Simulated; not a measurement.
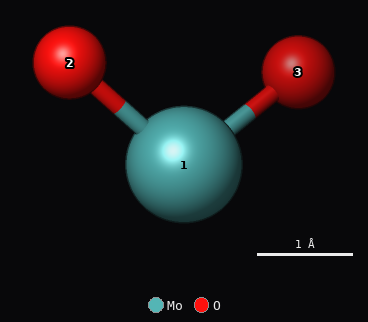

Figure 1. The input geometry (ball-and-stick view, seen at a tilt; atoms are numbered from 1 in the order of the input). Sticks mark near contacts.

# Run report: MoO2, molecular dynamics

System: MoO2.
Method: RKS r2SCAN/def2-SVP.

The geometry comes from this level: r2SCAN-D4/def2-TZVP. Figures and captions count atoms from 1; the log counts them from 0 in places.

The input:
```yaml
crystal:
  periodic: [false, false, false]
  atoms:
    - {symbol: Mo, position_ang: [0.265408, -0.521781, 0.355159]}
    - {symbol: O, position_ang: [-1.349147, -0.207250, 0.043683]}
    - {symbol: O, position_ang: [1.083739, 0.729041, -0.398842]}
basis:
  gaussian: {orbitals: def2-SVP}
hamiltonian: {xc: {name: r2SCAN}}
md: {timestep: 1 fs, n_steps: 15, ensemble: nvt_langevin, temperature: 500, initial_velocities: maxwell_boltzmann, friction: 0.01, seed: 484}
scf: {omitted_lower_state_checks: [starts]}
```

Machine: 4 threads of Arm Neoverse V1, 23 GiB of memory available, shared host.

Command:
```bash
dft run in.yaml --threads 4 --pin off --events-out ev --progress --plain --max-ram 3916MiB
```

What the program printed:
```
Functional definition: r2SCAN
  name "r2SCAN"
  cite "Furness, Kaplan, Ning, Perdew & Sun, J. Phys. Chem. Lett. 11, 8208 (2020) doi:10.1021/acs.jpclett.0c02405"
  cite "Furness, Kaplan, Ning, Perdew & Sun, J. Phys. Chem. Lett. 11, 9248 (2020) doi:10.1021/acs.jpclett.0c03077"
  parent r2scan
  parameter k0 = 0.174
  parameter k1 = 0.065
  parameter a1 = 4.9479
  exchange = r2scan_x(k0 = k0, k1 = k1, a1 = a1)
  correlation = r2scan_c
these checks for a lower state are left out or cut short: starts
589 factors; their error is unknown
mean field evaluation 1: about -5931.8723 eV, gradient 8.4e1 eV
mean field evaluation 2: about -5608.2471 eV, gradient 3.3e2 eV
mean field evaluation 4: about -5943.0934 eV, gradient 2.7e1 eV
mean field evaluation 8: about -5945.0278 eV, gradient 3.3e-1 eV
mean field evaluation 16: about -5945.0030 eV, gradient 4.0e-4 eV
mean field -5945.00298663 eV, -218.4748300910 hartree, gradient 2.0e-5 eV, S^2 0.000000; 0 other end points of the search recorded, 0 dependent functions left out
the calculation of the forces begins
reference -5945.00300417 eV, -218.4748307354 hartree; 15, 15 occupied and 44, 44 virtual orbitals, 589 factors
md step     0: t =     0.00 fs  T =   333.3 K  F+E_penalty+E_count = -5945.00298663 eV  E_kin = 0.129260 eV  (31 SCF iters)
these checks for a lower state are left out or cut short: starts, cluster_reference, orbital_swaps, neighbouring_geometries, increment
589 factors; their error is unknown
mean field -5945.00202174 eV, -218.4747946318 hartree, gradient 8.0e-6 eV, S^2 0.000000; 0 other end points of the search recorded, 0 dependent functions left out
[... from here on the field's lines of each further geometry are left out, up to the last ...]
md step     1: t =     1.00 fs  T =   341.4 K  F+E_penalty+E_count = -5945.00202174 eV  E_kin = 0.132380 eV  (36 SCF iters)
md step     2: t =     2.00 fs  T =   346.9 K  F+E_penalty+E_count = -5944.99925454 eV  E_kin = 0.134539 eV  (36 SCF iters)
md step     3: t =     3.00 fs  T =   357.7 K  F+E_penalty+E_count = -5944.99448817 eV  E_kin = 0.138723 eV  (36 SCF iters)
md step     4: t =     4.00 fs  T =   352.1 K  F+E_penalty+E_count = -5944.98747744 eV  E_kin = 0.136525 eV  (36 SCF iters)
md step     5: t =     5.00 fs  T =   339.4 K  F+E_penalty+E_count = -5944.97848454 eV  E_kin = 0.131623 eV  (36 SCF iters)
md step     6: t =     6.00 fs  T =   284.6 K  F+E_penalty+E_count = -5944.96859539 eV  E_kin = 0.110380 eV  (36 SCF iters)
md step     7: t =     7.00 fs  T =   331.6 K  F+E_penalty+E_count = -5944.95762290 eV  E_kin = 0.128571 eV  (36 SCF iters)
md step     8: t =     8.00 fs  T =   351.1 K  F+E_penalty+E_count = -5944.94476167 eV  E_kin = 0.136134 eV  (36 SCF iters)
md step     9: t =     9.00 fs  T =   300.4 K  F+E_penalty+E_count = -5944.93190596 eV  E_kin = 0.116498 eV  (36 SCF iters)
md step    10: t =    10.00 fs  T =   267.1 K  F+E_penalty+E_count = -5944.92184418 eV  E_kin = 0.103569 eV  (36 SCF iters)
md step    11: t =    11.00 fs  T =   310.8 K  F+E_penalty+E_count = -5944.91640044 eV  E_kin = 0.120521 eV  (36 SCF iters)
md step    12: t =    12.00 fs  T =   264.7 K  F+E_penalty+E_count = -5944.91586505 eV  E_kin = 0.102647 eV  (36 SCF iters)
md step    13: t =    13.00 fs  T =   307.0 K  F+E_penalty+E_count = -5944.91853518 eV  E_kin = 0.119055 eV  (37 SCF iters)
md step    14: t =    14.00 fs  T =   325.4 K  F+E_penalty+E_count = -5944.92532115 eV  E_kin = 0.126185 eV  (37 SCF iters)
the calculation of the forces begins
reference -5944.93453335 eV, -218.4723144791 hartree; 15, 15 occupied and 44, 44 virtual orbitals, 589 factors
these checks for a lower state are left out or cut short: starts
589 factors; their error is unknown
mean field -5944.93451567 eV, -218.4723138294 hartree, gradient 1.5e-5 eV, S^2 0.000000; 0 other end points of the search recorded, 0 dependent functions left out
the calculation of the forces begins
reference -5944.93453335 eV, -218.4723144791 hartree; 15, 15 occupied and 44, 44 virtual orbitals, 589 factors
md step    15: t =    15.00 fs  T =   364.2 K  F+E_penalty+E_count = -5944.93451567 eV  E_kin = 0.141218 eV  (15 SCF iters)
```

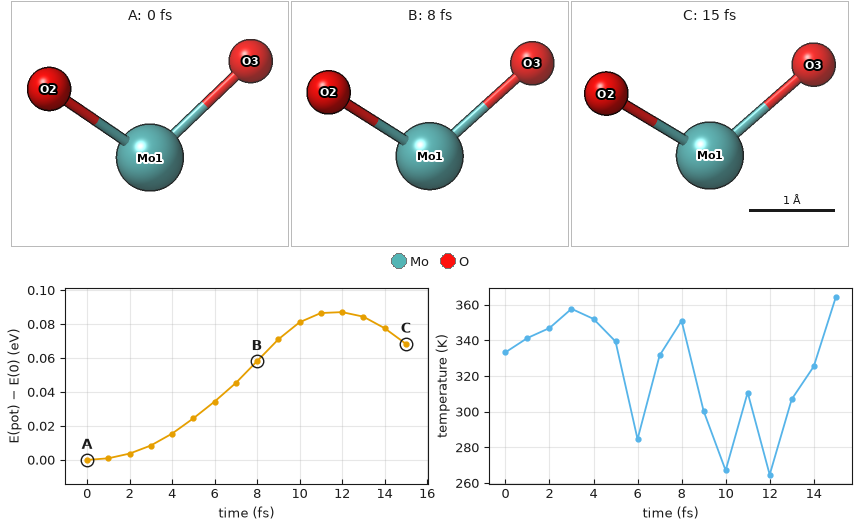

Figure 2. Frames of the molecular dynamics (ball-and-stick, seen at a tilt) above the curves, on which the letters mark them. The trajectory kept here has 16 frames over 15 fs. The temperature starts at 333 K, ranges from 265 to 364 K and averages 311 K over the second half. The potential energy ends 0.068 eV above its first value. After an unweighted best fit of the last frame on the first, the root-mean-square displacement is 0.05 Å.

```
Total energy: -5944.93453335 eV, -218.4723144791 hartree
Atom 0 at     0.260394    -0.517521     0.323984 Å, force     1.111250    -1.737631     0.958938 eV/Å
Atom 1 at    -1.364615    -0.275803     0.110341 Å, force    -1.120748     0.702633    -0.424400 eV/Å
Atom 2 at     1.113616     0.767359    -0.293689 Å, force     0.009498     1.034999    -0.534539 eV/Å
Dipole moment:     0.344094    -0.688971     0.374952 e Å
Checks for a lower state left out: starts
```

Trajectory as extended XYZ (Å, eV, eV/Å), 16 frames, from step=0 to step=15:
```
3
Properties=species:S:1:pos:R:3:forces:R:3 step=0 time_fs=0.0 energy=-5945.00299 temperature=333.3
Mo    0.2654   -0.5218    0.3552   -0.0016   0.0031  -0.0021
O    -1.3491   -0.2072    0.0437    0.0387   0.0131  -0.0058
O     1.0837    0.7290   -0.3988   -0.0371  -0.0161   0.0079
3
Properties=species:S:1:pos:R:3:forces:R:3 step=1 time_fs=1.0 energy=-5945.00202 temperature=341.4
Mo    0.2650   -0.5211    0.3531    0.1838  -0.1638   0.1169
O    -1.3488   -0.2133    0.0488   -0.1421   0.0947  -0.0700
O     1.0871    0.7313   -0.3919   -0.0418   0.0691  -0.0469
3
Properties=species:S:1:pos:R:3:forces:R:3 step=2 time_fs=2.0 energy=-5944.99925 temperature=346.9
Mo    0.2648   -0.5203    0.3507    0.3611  -0.3859   0.2672
O    -1.3478   -0.2192    0.0541   -0.3486   0.1800  -0.1366
O     1.0895    0.7330   -0.3849   -0.0125   0.2058  -0.1306
3
Properties=species:S:1:pos:R:3:forces:R:3 step=3 time_fs=3.0 energy=-5944.99449 temperature=357.7
Mo    0.2648   -0.5196    0.3480    0.5351  -0.6239   0.4230
O    -1.3467   -0.2250    0.0593   -0.5634   0.2651  -0.2017
O     1.0915    0.7345   -0.3777    0.0283   0.3588  -0.2213
3
Properties=species:S:1:pos:R:3:forces:R:3 step=4 time_fs=4.0 energy=-5944.98748 temperature=352.1
Mo    0.2647   -0.5192    0.3454    0.7502  -0.8573   0.5737
O    -1.3450   -0.2307    0.0651   -0.8145   0.3546  -0.2697
O     1.0935    0.7362   -0.3706    0.0644   0.5027  -0.3040
3
Properties=species:S:1:pos:R:3:forces:R:3 step=5 time_fs=5.0 energy=-5944.97848 temperature=339.4
Mo    0.2644   -0.5191    0.3431    1.0228  -1.0541   0.7009
O    -1.3429   -0.2364    0.0713   -1.1002   0.4468  -0.3390
O     1.0953    0.7383   -0.3640    0.0775   0.6073  -0.3619
3
Properties=species:S:1:pos:R:3:forces:R:3 step=6 time_fs=6.0 energy=-5944.96860 temperature=284.6
Mo    0.2640   -0.5192    0.3411    1.3156  -1.1973   0.7933
O    -1.3409   -0.2418    0.0776   -1.3800   0.5330  -0.4018
O     1.0974    0.7408   -0.3579    0.0644   0.6643  -0.3915
3
Properties=species:S:1:pos:R:3:forces:R:3 step=7 time_fs=7.0 energy=-5944.95762 temperature=331.6
Mo    0.2634   -0.5197    0.3393    1.6290  -1.3018   0.8603
O    -1.3388   -0.2465    0.0839   -1.6583   0.6172  -0.4605
O     1.1006    0.7433   -0.3517    0.0294   0.6846  -0.3997
3
Properties=species:S:1:pos:R:3:forces:R:3 step=8 time_fs=8.0 energy=-5944.94476 temperature=351.1
Mo    0.2628   -0.5201    0.3373    1.9374  -1.4180   0.9295
O    -1.3369   -0.2508    0.0900   -1.9369   0.7027  -0.5168
O     1.1044    0.7456   -0.3443   -0.0005   0.7153  -0.4126
3
Properties=species:S:1:pos:R:3:forces:R:3 step=9 time_fs=9.0 energy=-5944.93191 temperature=300.4
Mo    0.2623   -0.5202    0.3354    2.1579  -1.5661   1.0095
O    -1.3359   -0.2552    0.0953   -2.1561   0.7766  -0.5615
O     1.1077    0.7475   -0.3364   -0.0017   0.7895  -0.4480
3
Properties=species:S:1:pos:R:3:forces:R:3 step=10 time_fs=10.0 energy=-5944.92184 temperature=267.1
Mo    0.2618   -0.5200    0.3332    2.2500  -1.7216   1.0849
O    -1.3364   -0.2589    0.0994   -2.2727   0.8275  -0.5872
O     1.1098    0.7493   -0.3285    0.0228   0.8940  -0.4977
3
Properties=species:S:1:pos:R:3:forces:R:3 step=11 time_fs=11.0 energy=-5944.91640 temperature=310.8
Mo    0.2614   -0.5195    0.3308    2.1854  -1.8657   1.1427
O    -1.3390   -0.2620    0.1026   -2.2501   0.8500  -0.5887
O     1.1112    0.7512   -0.3205    0.0647   1.0157  -0.5540
3
Properties=species:S:1:pos:R:3:forces:R:3 step=12 time_fs=12.0 energy=-5944.91586 temperature=264.7
Mo    0.2610   -0.5188    0.3287    1.9984  -1.9536   1.1635
O    -1.3437   -0.2654    0.1052   -2.0927   0.8443  -0.5691
O     1.1124    0.7535   -0.3130    0.0943   1.1093  -0.5944
3
Properties=species:S:1:pos:R:3:forces:R:3 step=13 time_fs=13.0 energy=-5944.91853 temperature=307.0
Mo    0.2608   -0.5182    0.3267    1.7605  -1.9750   1.1472
O    -1.3492   -0.2691    0.1069   -1.8612   0.8199  -0.5375
O     1.1134    0.7568   -0.3061    0.1007   1.1551  -0.6097
3
Properties=species:S:1:pos:R:3:forces:R:3 step=14 time_fs=14.0 energy=-5944.92532 temperature=325.4
Mo    0.2605   -0.5178    0.3252    1.4660  -1.9007   1.0770
O    -1.3562   -0.2727    0.1085   -1.5374   0.7721  -0.4888
O     1.1136    0.7615   -0.2995    0.0714   1.1285  -0.5882
3
Properties=species:S:1:pos:R:3:forces:R:3 step=15 time_fs=15.0 energy=-5944.93452 temperature=364.2
Mo    0.2604   -0.5175    0.3240    1.1113  -1.7376   0.9589
O    -1.3646   -0.2758    0.1103   -1.1207   0.7026  -0.4244
O     1.1136    0.7674   -0.2937    0.0095   1.0350  -0.5345
```

Key numbers:

- outcome: finished
- mean temperature over the second half: 311 K
- trajectory: 15 steps, 15 fs
- ensemble: nvt_langevin
- temperature in the input: 500 K
- time step: 1 fs
- potential energy (last step): −5944.9345 eV
- SCF solution under orbital rotations (last step): stable
- largest force (length of the vector) (last step): 2.275 eV/Å
- dipole moment (last step): 4.11 D
- wall time: 15 s (CPU time 53 s)
- peak memory: 0.24 GiB

Remarks:

So short a trajectory is not equilibrated. The logged temperature at the start can lie below the typed one, since it is counted over all degrees of freedom. The mean temperature stays far from the 500 K of the thermostat over the second half: the run isn't equilibrated.
